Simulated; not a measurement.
## V_O (site 2) (+1) in a 80-atom cell of B2O3 (Cmc2_1)

Aim: the structure, spin and electronic states of V_O (site 2) in B2O3 (Cmc2_1) with charge +1. The model is a cell of 80 host atoms with 1 O taken out.

Method: plane-wave PAW DFT, PBEsol and LDA; relaxation and single points of a defect supercell at fixed charge in a uniform background.

## Step 1: The structure

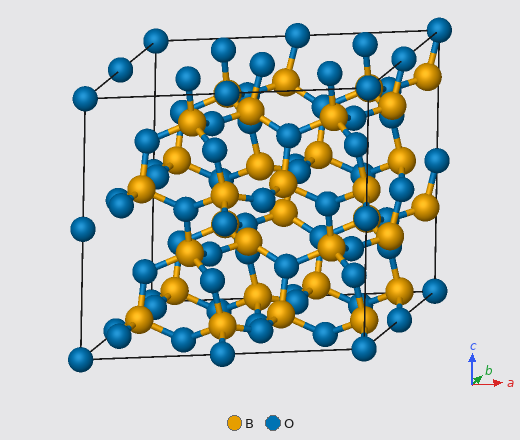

Start, viewed slightly off an axis; boron orange, oxygen blue. Bonds to atoms that aren't drawn are left out. Some periodic images of atoms are drawn too.

The cell holds 79 atoms: 32 B and 47 O. Cell: a = 9.090 Å, b = 9.090 Å, c = 8.269 Å, α = 90.0°, β = 90.0°, γ = 61.2°. It derives from B2O3 (space group Cmc2_1). Nearest the centre at fractional (0.540, 0.670, 0.459): B61 at 1.50 Å, B72 at 1.51 Å, B32 at 1.51 Å, O75 at 2.37 Å, O69 at 2.39 Å, O79 at 2.39 Å, O49 at 2.40 Å, O29 at 2.40 Å. The cell carries charge +1.

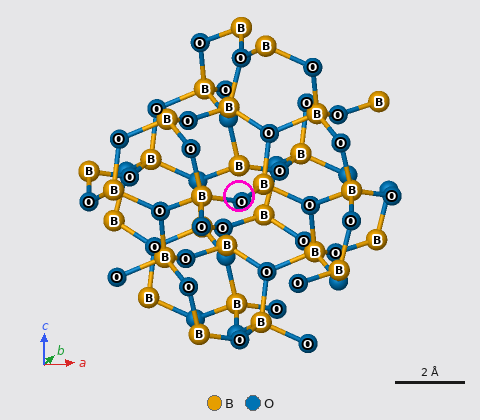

The atoms within 5 Å of the centre. A ring marks the centre wherever it is empty.

As a file:

```xyz
79
Lattice="7.8261 -4.6243 0.0000 7.8261 4.6243 0.0000 0.0000 0.0000 8.2688" Properties=species:S:1:pos:R:3 pbc="T T T"
B     1.2924    0.7344    2.3471
B     6.5338   -0.7344    0.2799
B     1.2924   -0.7344    0.2799
B     6.5338    0.7344    2.3471
O     3.9131   -1.1800    2.0672
O     3.9131    1.1800    0.0000
O     6.1873   -0.6025    1.7307
O     1.6388    0.6025    3.7979
O     6.1873    0.6025    3.7979
O     1.6388   -0.6025    1.7307
B     1.2924    0.7344    6.4815
B     6.5338   -0.7344    4.4143
B     1.2924   -0.7344    4.4143
B     6.5338    0.7344    6.4815
O     3.9131   -1.1800    6.2017
O     3.9131    1.1800    4.1345
O     6.1873   -0.6025    5.8651
O     1.6388    0.6025    7.9323
O     6.1873    0.6025    7.9323
O     1.6388   -0.6025    5.8651
B     5.2055    3.0465    2.3471
B    10.4468    1.5777    0.2799
B     5.2055    1.5777    0.2799
B    10.4468    3.0465    2.3471
O     7.8261    1.1321    2.0672
O     7.8261    3.4922    0.0000
O    10.1004    1.7096    1.7307
O     5.5519    2.9146    3.7979
O    10.1004    2.9146    3.7979
O     5.5519    1.7096    1.7307
B     5.2055    3.0465    6.4815
B    10.4468    1.5777    4.4143
B     5.2055    1.5777    4.4143
B    10.4468    3.0465    6.4815
O     7.8261    1.1321    6.2017
O     7.8261    3.4922    4.1345
O    10.1004    1.7096    5.8651
O     5.5519    2.9146    7.9323
O    10.1004    2.9146    7.9323
O     5.5519    1.7096    5.8651
B     5.2055   -1.5777    2.3471
B    10.4468   -3.0465    0.2799
B     5.2055   -3.0465    0.2799
B    10.4468   -1.5777    2.3471
O     7.8261   -3.4922    2.0672
O     7.8261   -1.1321    0.0000
O    10.1004   -2.9146    1.7307
O     5.5519   -1.7096    3.7979
O    10.1004   -1.7096    3.7979
O     5.5519   -2.9146    1.7307
B     5.2055   -1.5777    6.4815
B    10.4468   -3.0465    4.4143
B     5.2055   -3.0465    4.4143
B    10.4468   -1.5777    6.4815
O     7.8261   -3.4922    6.2017
O     7.8261   -1.1321    4.1345
O    10.1004   -2.9146    5.8651
O     5.5519   -1.7096    7.9323
O    10.1004   -1.7096    7.9323
O     5.5519   -2.9146    5.8651
B     9.1185    0.7344    2.3471
B    14.3599   -0.7344    0.2799
B     9.1185   -0.7344    0.2799
B    14.3599    0.7344    2.3471
O    11.7392   -1.1800    2.0672
O    11.7392    1.1800    0.0000
O    14.0134   -0.6025    1.7307
O    14.0134    0.6025    3.7979
O     9.4650   -0.6025    1.7307
B     9.1185    0.7344    6.4815
B    14.3599   -0.7344    4.4143
B     9.1185   -0.7344    4.4143
B    14.3599    0.7344    6.4815
O    11.7392   -1.1800    6.2017
O    11.7392    1.1800    4.1345
O    14.0134   -0.6025    5.8651
O     9.4650    0.6025    7.9323
O    14.0134    0.6025    7.9323
O     9.4650   -0.6025    5.8651
```

Screening for the image-charge correction: ε∞ = (3.12, 2.97, 3.02), ε0 = (6.32, 6.24, 6.26), computed on the host (DFPT, PBEsol).

The cell's shortest repeat is 8.3 Å.

Spin is on, and the cell's moment is fixed at 1 μB.

## Step 2: Geometry, PBEsol

Each atom starts 0.05 Å or so off its site in a random direction. Forces are taken at one point at (¼, ¼, ¼). The cell holds 1 electron fewer than the neutral one, with a uniform background that keeps it neutral on the whole. The electron count is odd, so at least one spin is unpaired; this run locks the moment at 1 μB.

qp1_M1.relax/input.yaml

```yaml
crystal:
  lattice:
    - [3.91306826, -2.31212515, 0.0]
    - [3.91306826, 2.31212515, 0.0]
    - [0.0, 0.0, 4.13440522]
  atoms:
    - { symbol: B, position: [0.0063255, 0.32394845, 0.567691] }
    - { symbol: B, position: [0.9936745, 0.67605155, 0.067691] }
    - { symbol: B, position: [0.32394845, 0.0063255, 0.067691] }
    - { symbol: B, position: [0.67605155, 0.9936745, 0.567691] }
    - { symbol: O, position: [0.75518604, 0.24481396, 0.50001086] }
    - { symbol: O, position: [0.24481396, 0.75518604, 1.086e-05] }
    - { symbol: O, position: [0.92088681, 0.66030242, 0.41860456] }
    - { symbol: O, position: [0.07911319, 0.33969758, 0.91860456] }
    - { symbol: O, position: [0.66030242, 0.92088681, 0.91860456] }
    - { symbol: O, position: [0.33969758, 0.07911319, 0.41860456] }
  supercell: [2, 2, 2]
  defects: [{ vacancy: 67 }]
total_charge: 1
basis:
  ecutwfc: 420
  xc_grid: 2
hamiltonian:
  xc: pbesol
kpoints:
  mp_grid: { grid: [1, 1, 1], shift: [0.25, 0.25, 0.25] }
magnetization:
  spin_polarized: true
  initial_magnetization: 1
  spin_locking: { lock_magnetization: hard }
scf:
  occupations: { method: fixed }
  max_iter: 80
output:
  forces: true
  charged_corrections: { epsilon: [3.12, 2.97, 3.02], static_epsilon: [6.32, 6.24, 6.26] }
relax:
  f_tol: 0.01
  max_steps: 80
  random_displacement: { amplitude: 0.05, seed: 7655 }
checkpoint:
  write: "../qp1_M1.relax.run"
  compress: false
  write_wavefunctions: true
  write_every: 100000
```

The run is started by

```bash
$ dft run input.yaml --threads 2 --pin off --max-ram 3768MiB --backend cpu --events-out ev --progress --plain --runs-dir out
```

Numbers of over 12 decimals in the logs are rounded to 6 here.

Output:

```text
[... repeated set-up lines and file paths are left out, and long positions are rounded to six places ...]
Engine: dft, aarch64-unknown-linux-gnu
Pseudopotentials: kind: paw
Pseudopotential: B, paw, valence charge 3, recommended cutoff 420 eV (normal), B.paw
Pseudopotential: O, paw, valence charge 6, recommended cutoff 420 eV (normal), O.paw
Functional definition: PBEsol
  exchange = pbesol_x
  correlation = pbesol_c
Crystal: 79 atoms, lattice volume = 598.497 Å³
Basis set: ecut = 420 eV, 11727 PW (Γ), exchange–correlation on 128×128×120 points (8 copies of the dense FFT grid, shifted against one another)
Bands: 268, of which v1, the nominal top of the filled ones, is band 189 counted from 1 (188 counted from 0)
Symmetry: 1 space group operations
k-points: 1
Non-local potential: B, projectors of the file, l = 0: 2, l = 1: 2, l = 2: 1
Non-local potential: O, projectors of the file, l = 0: 2, l = 1: 2, l = 2: 1
PAW form: soft (Blöchl's): semilocal exchange-correlation on the pseudo side does not see the compensation charge
PAW frozen core: B, regenerated for the run's functional, and the local potential with it (the file was generated under x = pbe(κ = 0.804, μ = 0.219515), c = pbe(β = 0.066725))
PAW frozen core: O, regenerated for the run's functional, and the local potential with it (the file was generated under x = pbe(κ = 0.804, μ = 0.219515), c = pbe(β = 0.066725))
PAW one-centre angular grid: B, 110 points (default); XC on 64 Gauss nodes
PAW one-centre angular grid: O, 110 points (default); XC on 64 Gauss nodes
Initial density: superposition of atomic densities (chi_scale 0.1, normalization cell, long waves kept (reshape's long-wave potential 0.19 eV rms))
Starting moments: Σ|m| = 1 μB on 79 of 79 sites
Initial wavefunctions: pseudopotential atomic-orbital guess
Functional: x = pbesol(κ = 0.804, μ = 0.123457), c = pbesol(β = 0.046)
SCF iter   1: F=—  HF=-31342.103234 eV  |F-HF|=—  |Δ(HF+E_count)|=         —  Δρ=6.64e-2 (↑6.53e-2 ↓6.64e-2)  dr2=8.02e1  dr2_m=1.17e-1  M=1.000 μB ∫|m|=1.014 μB  β_m=0.30  ethr=3.10e-3  ⟨swp⟩=5.0  Hψ=1742  notcnv=0  defer=154
preconditioner: auto → Resta (q_TF=auto, 2.526 Å⁻¹)  ε∞=3.2  [insulator: Δε(μ)=2.153 eV  Ē_g=19.821 eV  n_scr=162 (ndim 8)  ℏωp=29.5 eV  f_vac=0.007  ε∞_Penn≈3.2]
spin=Collinear: Resta preconditioning applied to the charge; magnetization (m = ρ↑ − ρ↓) channel mixes plain (no charge-response kernel on spin).
SCF iter   2: F=—  HF=-31323.787660 eV  |F-HF|=—  |Δ(HF+E_count)|=    1.83e1  Δρ=3.60e-2 (↑3.54e-2 ↓3.60e-2)  dr2=2.23e1  dr2_m=5.38e-2  M=1.000 μB ∫|m|=1.010 μB  β_m=0.45  ethr=3.10e-3  ⟨swp⟩=2.0  Hψ=902  notcnv=0  defer=154
SCF iter   3: F=—  HF=-31318.087838 eV  |F-HF|=—  |Δ(HF+E_count)|=    5.70e0  Δρ=1.35e-2 (↑1.33e-2 ↓1.35e-2)  dr2=2.18e0  dr2_m=6.55e-3  M=1.000 μB ∫|m|=1.039 μB  β_m=0.67  ethr=3.10e-3  ⟨swp⟩=2.0  Hψ=811  notcnv=0  defer=154
SCF iter   4: F=—  HF=-31317.800061 eV  |F-HF|=—  |Δ(HF+E_count)|=   2.88e-1  Δρ=1.92e-3 (↑1.85e-3 ↓1.92e-3)  dr2=6.43e-2  dr2_m=2.15e-4  M=1.000 μB ∫|m|=1.039 μB  β_m=0.66  ethr=5.79e-4  ⟨swp⟩=3.0  Hψ=931  notcnv=0  defer=155
SCF iter   5: F=—  HF=-31317.811468 eV  |F-HF|=—  |Δ(HF+E_count)|=   1.14e-2  Δρ=8.32e-4 (↑8.15e-4 ↓8.32e-4)  dr2=1.08e-2  dr2_m=4.77e-5  M=1.000 μB ∫|m|=1.038 μB  β_m=0.75  ethr=1.71e-5  ⟨swp⟩=3.0  Hψ=740  notcnv=0  defer=155
SCF iter   6: F=—  HF=-31317.820107 eV  |F-HF|=—  |Δ(HF+E_count)|=   8.64e-3  Δρ=2.82e-4 (↑2.55e-4 ↓2.82e-4)  dr2=1.47e-3  dr2_m=9.44e-6  M=1.000 μB ∫|m|=1.037 μB  β_m=0.74  ethr=2.87e-6  ⟨swp⟩=2.0  Hψ=735  notcnv=0  defer=155
SCF iter   7: F=—  HF=-31317.821452 eV  |F-HF|=—  |Δ(HF+E_count)|=   1.35e-3  Δρ=8.57e-5 (↑8.02e-5 ↓8.57e-5)  dr2=1.41e-4  dr2_m=5.88e-7  M=1.000 μB ∫|m|=1.037 μB  β_m=0.79  ethr=3.89e-7  ⟨swp⟩=2.0  Hψ=814  notcnv=0  defer=155
SCF iter   8: F=—  HF=-31317.821570 eV  |F-HF|=—  |Δ(HF+E_count)|=   1.18e-4  Δρ=4.95e-5 (↑4.48e-5 ↓4.95e-5)  dr2=4.51e-5  dr2_m=1.50e-7  M=1.000 μB ∫|m|=1.036 μB  β_m=0.74  ethr=3.75e-8  ⟨swp⟩=2.0  Hψ=765  notcnv=0  defer=155
SCF iter   9: F=—  HF=-31317.821576 eV  |F-HF|=—  |Δ(HF+E_count)|=   5.84e-6  Δρ=1.27e-5 (↑1.17e-5 ↓1.27e-5)  dr2=3.65e-6  dr2_m=1.38e-8  M=1.000 μB ∫|m|=1.036 μB  β_m=0.81  ethr=1.20e-8  ⟨swp⟩=2.0  Hψ=711  notcnv=0  defer=155
SCF iter  10: F=-31317.821578 eV  HF=-31317.821579 eV  |F-HF|=3.90e-7  |Δ(HF+E_count)|=   2.65e-6  Δρ=7.33e-6 (↑6.40e-6 ↓7.33e-6)  dr2=8.54e-7  dr2_m=4.63e-9  M=1.000 μB ∫|m|=1.036 μB  ethr=6.63e-10  ⟨swp⟩=4.0  Hψ=1318  notcnv=0
SCF 1 converged in 10 iterations: F = -31317.821578 eV  dr2 = 8.54e-7
  greatest PAW one-centre occupation: 0.866 electrons in one spin orbital (limit 2), on the O atom at site 5 (counted from 0), in its partial waves of l = 0
relax step   1: F+E_penalty+E_count = -31317.82157815 eV  Δ(F+E_penalty+E_count) = +0.000e0 eV  max|allowed force component| = 4.353e0 eV/Å  Δτ_max = 0.0000 Å  (10 SCF iters, dr2 threshold 2.50e-6 eV, accepted)
[... the SCF cycles and remarks between the steps are left out from here to the last step ...]
relax step   2: F+E_penalty+E_count = -31320.91417349 eV  Δ(F+E_penalty+E_count) = -3.093e0 eV  max|allowed force component| = 2.423e0 eV/Å  Δτ_max = 0.1214 Å  (6 SCF iters, dr2 threshold 1.00e-4 eV, accepted)
relax step   3: F+E_penalty+E_count = -31322.23512324 eV  Δ(F+E_penalty+E_count) = -1.321e0 eV  max|allowed force component| = 7.975e-1 eV/Å  Δτ_max = 0.1525 Å  (6 SCF iters, dr2 threshold 1.00e-4 eV, accepted)
relax step   4: F+E_penalty+E_count = -31322.29423433 eV  Δ(F+E_penalty+E_count) = -5.911e-2 eV  max|allowed force component| = 2.188e-1 eV/Å  Δτ_max = 0.0983 Å  (5 SCF iters, dr2 threshold 6.89e-5 eV, accepted)
relax step   5: F+E_penalty+E_count = -31322.30388995 eV  Δ(F+E_penalty+E_count) = -9.656e-3 eV  max|allowed force component| = 6.973e-2 eV/Å  Δτ_max = 0.0439 Å  (6 SCF iters, dr2 threshold 3.61e-6 eV, accepted)
relax step   6: F+E_penalty+E_count = -31322.30466568 eV  Δ(F+E_penalty+E_count) = -7.757e-4 eV  max|allowed force component| = 2.244e-2 eV/Å  Δτ_max = 0.0052 Å  (6 SCF iters, dr2 threshold 3.66e-7 eV, accepted)
relax step   7: F+E_penalty+E_count = -31322.30483288 eV  Δ(F+E_penalty+E_count) = -1.672e-4 eV  max|allowed force component| = 1.169e-2 eV/Å  Δτ_max = 0.0048 Å  (6 SCF iters, accepted)
SCF iter   1: F=—  HF=-31322.304368 eV  |F-HF|=—  |Δ(HF+E_count)|=         —  Δρ=1.47e-4 (↑1.47e-4 ↓1.20e-4)  dr2=1.79e-4  dr2_m=1.94e-5  M=1.000 μB ∫|m|=1.027 μB  β_m=0.30  ethr=4.75e-7  ⟨swp⟩=5.0  Hψ=1054  notcnv=0  defer=155
SCF iter   2: F=—  HF=-31322.304352 eV  |F-HF|=—  |Δ(HF+E_count)|=   1.58e-5  Δρ=1.05e-4 (↑1.05e-4 ↓8.56e-5)  dr2=8.95e-5  dr2_m=1.01e-5  M=1.000 μB ∫|m|=1.027 μB  β_m=0.65  ethr=4.74e-8  ⟨swp⟩=2.0  Hψ=556  notcnv=0  defer=152
SCF iter   3: F=—  HF=-31322.304907 eV  |F-HF|=—  |Δ(HF+E_count)|=   5.55e-4  Δρ=1.48e-5 (↑1.43e-5 ↓1.48e-5)  dr2=3.22e-6  dr2_m=1.02e-7  M=1.000 μB ∫|m|=1.027 μB  β_m=0.60  ethr=2.37e-8  ⟨swp⟩=2.0  Hψ=720  notcnv=0  defer=151
SCF iter   4: F=—  HF=-31322.304906 eV  |F-HF|=—  |Δ(HF+E_count)|=   5.64e-7  Δρ=5.99e-6 (↑5.39e-6 ↓5.99e-6)  dr2=4.04e-7  dr2_m=2.76e-8  M=1.000 μB ∫|m|=1.027 μB  β_m=0.80  ethr=8.54e-10  ⟨swp⟩=2.0  Hψ=718  notcnv=0  defer=151
iter 5 did not close the SCF: its close was put off for a magnetic moment that had not settled (scf_convergence_deferred on its scf_iter line)
SCF iter   5: F=-31322.304906 eV  HF=-31322.304906 eV  |F-HF|=1.06e-8  |Δ(HF+E_count)|=   3.16e-8  Δρ=1.67e-6 (↑1.67e-6 ↓1.61e-6)  dr2=3.56e-8  dr2_m=1.02e-9  M=1.000 μB ∫|m|=1.027 μB  β_m=0.76  ethr=2.65e-11  ⟨swp⟩=4.0  Hψ=1349  notcnv=0
SCF iter   6: F=-31322.304906 eV  HF=-31322.304906 eV  |F-HF|=6.40e-10  |Δ(HF+E_count)|=  2.40e-10  Δρ=7.57e-7 (↑7.57e-7 ↓6.58e-7)  dr2=6.32e-9  dr2_m=1.57e-10  M=1.000 μB ∫|m|=1.027 μB  ethr=9.43e-12  ⟨swp⟩=1.0  Hψ=1247  notcnv=0
SCF 8 converged in 6 iterations: F = -31322.304906 eV  dr2 = 6.32e-9
relax step   8: F+E_penalty+E_count = -31322.30490616 eV  Δ(F+E_penalty+E_count) = -7.328e-5 eV  max|allowed force component| = 7.317e-3 eV/Å  Δτ_max = 0.0050 Å  (6 SCF iters, accepted)
NSCF: frozen V_eff on 1 k-points
the band table was solved once a step of the walk had ended and its energy, with any forces and stress, was formed, with the checks that follow a solve (2772 applications of the Hamiltonian). They found nothing against the state; [...]
SCF converged after 6 iterations
Stability checked in part: among states of this total moment the steps that led to this state did not find it unstable. No probe was made; neither looks for a lower state of another moment (fixed_total_moment; see scf.lower_state_search)
Magnetization: 1.0000 μB (189.0000 up, 188.0000 down)
Absolute magnetization: 1.0288 μB (∫|ρ↑−ρ↓|, with the PAW one-centre terms)
Spin contamination: 0.0024 ħ² per cell (⟨S²⟩ above its minimum at these occupations)
Per-site moments (μB) at R_I (Å): [(-1.2651952651296398e-5, 0.568352), (2.359834329970451e-5, 0.570371), (4.916001813353228e-5, 0.568247), [... 76 left out ...]
Free energy (F): -31322.304906 eV
Harris-Foulkes:  -31322.304906 eV  (|F-HF|=6.40e-10)
Internal energy: -31322.304906 eV  (E = F + TS)
E sigma→0 (E₀):  -31322.304906 eV
Fermi energy:    8.163647 (↑ 8.163647, ↓ 5.579739) eV
--- Per-component energies (eV) ---
  E_band       = -946.381710
  E_kinetic    = 9890.825042
  E_local      = -19455.081799  (includes V_loc(G=0)·N_el)
  E_nonlocal   = 2638.905093
  E_hartree    = 6693.649141
  E_xc         = -4425.235610
  E_vxc        = -5586.318985  (∫ρ·V_xc dr)
  E_paw        = -9624.128117  (= ΣΔE_a)
  E_vpaw       = -1822.129136  (= ΣTr[D̂ρ^β])
  E_aug_tail   = 0.120899  (compensation charges beyond the density's cutoff)
  E_ewald      = -17043.488836
  E_core_change = 2.129282  (= ΣΔE_core)
  E_smearing   = -0.000000  (= −TS)
  E_closure    = -0.000000  (closes the sum)
  E_deformation_potential = 15.042038  (in the stress; not in F)
  Σ components = -31322.304906   (vs F -31322.304906, Δ=0.00e0)
--- Forces (eV/Å), atoms counted from 1 ---
  atom   1  B     -0.00095373     0.00036389     0.00000704
  atom   2  B     -0.00051210     0.00027719    -0.00075903
  [... 24 atoms left out ...]
  atom  27  O     -0.00091519    -0.00244348     0.00474811
  [... 1 atom left out ...]
  atom  29  O      0.00030443     0.00231408    -0.00313588
  [... 2 atoms left out ...]
  atom  32  B     -0.00691506    -0.00395056    -0.00232282
  [... 16 atoms left out ...]
  atom  49  O      0.00059422     0.00142908    -0.00186072
  [... 6 atoms left out ...]
  atom  56  O      0.00135983    -0.00199846    -0.00138417
  [... 4 atoms left out ...]
  atom  61  B     -0.00067159    -0.00043590    -0.00353981
  [... 7 atoms left out ...]
  atom  69  O      0.00063819    -0.00018637     0.00320997
  [... 2 atoms left out ...]
  atom  72  B     -0.00382776     0.00307480     0.00153678
  [... 2 atoms left out ...]
  atom  75  O      0.00731733     0.00142653     0.00190368
  [... 3 atoms left out ...]
  atom  79  O     -0.00137422    -0.00061407    -0.00003639
  max |Σ_I F_I| component: 9.83e-5 eV/Å
--- Charged-cell corrections in eV (Makov–Payne, q = +1.000 e, ε = [6.320, 6.240, 6.260]) ---
  F (periodic)     = -31322.304906  (uncorrected; the corrections below are reported, never added to it)
  E_corr1          = +0.389489  (monopole, q²α_M/2ε̄L, of the cell on which ε is isotropic)
  F Makov-Payne    = -31321.915417  (F + E_corr1; no measured alignment; for a localised charge, not one spread in a band: unchecked)
  no potential alignment in this run, which stands beside a crystal: run the host's input off dft write-host-input, and read the two finished runs by dft place-levels (neither reads a slab, a wire or a sheet, whose cell leaves a vacuum)
--- Band table (eV) ---
  k-point 0 ↑: bands = ["-16.2293", "-15.9485", "-15.6420", "-15.4703", [... 260 left out ...] "19.0837", "19.1469", "19.2006", "19.3110"]
  k-point 0 ↓: bands = ["-16.2205", "-15.9410", "-15.6318", "-15.4548", [... 260 left out ...] "19.1049", "19.1767", "19.2303", "19.3384"]
--- Relaxed structure (8 steps of the walk, 8 accepted, 0 SCFs on fresh bases) ---
  F+E_penalty+E_count = -31322.30490616 eV   max|allowed force component| = 7.317e-3 eV/Å
  atoms:
    - { symbol: B, position: [0.003374, 0.161566, 0.283561] }
    - { symbol: B, position: [0.496741, 0.338366, 0.032329] }
    [... 24 atoms left out ...]
    - { symbol: O, position: [0.462103, 0.829431, 0.207054] }
    [... 1 atom left out ...]
    - { symbol: O, position: [0.331034, 0.955919, 0.458339] }
    [... 2 atoms left out ...]
    - { symbol: B, position: [0.487508, 0.861674, 0.542006] }
    [... 16 atoms left out ...]
    - { symbol: O, position: [0.828512, 0.459100, 0.459496] }
    [... 6 atoms left out ...]
    - { symbol: O, position: [0.613829, 0.384304, 0.494328] }
    [... 4 atoms left out ...]
    - { symbol: B, position: [0.503680, 0.662290, 0.271166] }
    [... 7 atoms left out ...]
    - { symbol: O, position: [0.668786, 0.539902, 0.208097] }
    [... 2 atoms left out ...]
    - { symbol: B, position: [0.680579, 0.478453, 0.542597] }
    [... 2 atoms left out ...]
    - { symbol: O, position: [0.620990, 0.877689, 0.498654] }
    [... 3 atoms left out ...]
    - { symbol: O, position: [0.670897, 0.538065, 0.705352] }
```

Elapsed: 2.8 min, on 2 threads of Arm Neoverse V2, shared host; peak memory 1.9 GiB; 5.6 min of CPU time.

(Continued in part 2 of 2.)

[Logs are printed without paths, hosts, clocks, repeated set-up lines and the standing remarks that a program may print on its own settings, such as how far it seeks lower states.]

[Hosts, paths, dates, database ids (printed as entryN), source tags and the programs' standing remarks are cut or masked in the printed files.]

[A defect's name tells the site on which it was built; relaxed atoms can leave that site.]

[For some hosts the program warned that the k-mesh of the response run may be too coarse for force constants and the static dielectric constant; such warnings are not shown here.]
